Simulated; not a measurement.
# SiSe₂: absorption of a single sheet

A sheet of SiSe₂, a = 3.510 Å in the plane. Its cell was built from a single layer of SnSe₂, with all Sn replaced by Si. The run used PBE, from independent transitions between the bands, on a mesh of 18 × 18 × 1 k-points, with Gaussian lines of 0.33 eV full width. The curve is for a free sheet in a vacuum, with light falling on it at a right angle.

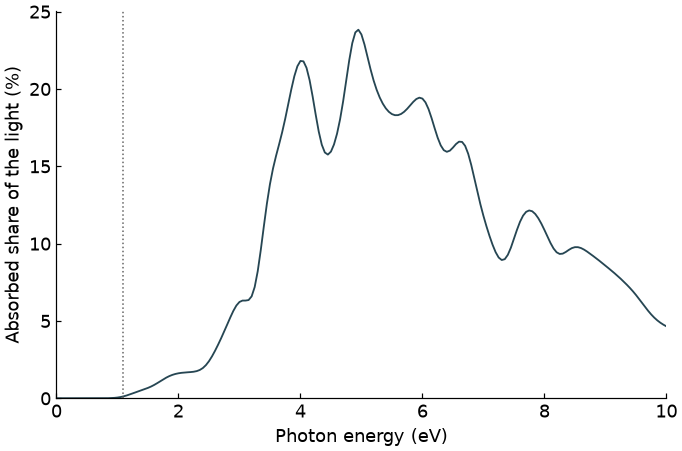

The dotted line marks the smallest vertical gap on the mesh, 1.09 eV. In the range drawn absorption is strongest at 5.0 eV, where the sheet takes up 23.8 % of the light. The first maximum lies at 4.0 eV with 21.8 %. At 2 eV it absorbs 1.6 %.

The attraction between electron and hole, which binds excitons especially strongly in sheets, is left out. Local fields are left out too. The smallest gap of all, 0.61 eV on the mesh, is indirect; the weak absorption that sets in there needs phonons and is missing here. PBE as a rule gives too small a gap, which the missing attraction, strong in sheets, offsets in part. Whether the sheet is stable in this form isn't tested.

Unless a measurement is named, the values are calculated.

Measured cost: 7.6 s on 4 threads of AMD EPYC 9R45 (Zen 5), shared host (SCF and optical response, PBE, SiSe2, 3 atoms, k-mesh 7×7×1, cutoff 420 eV, dense mesh 18×18×1).
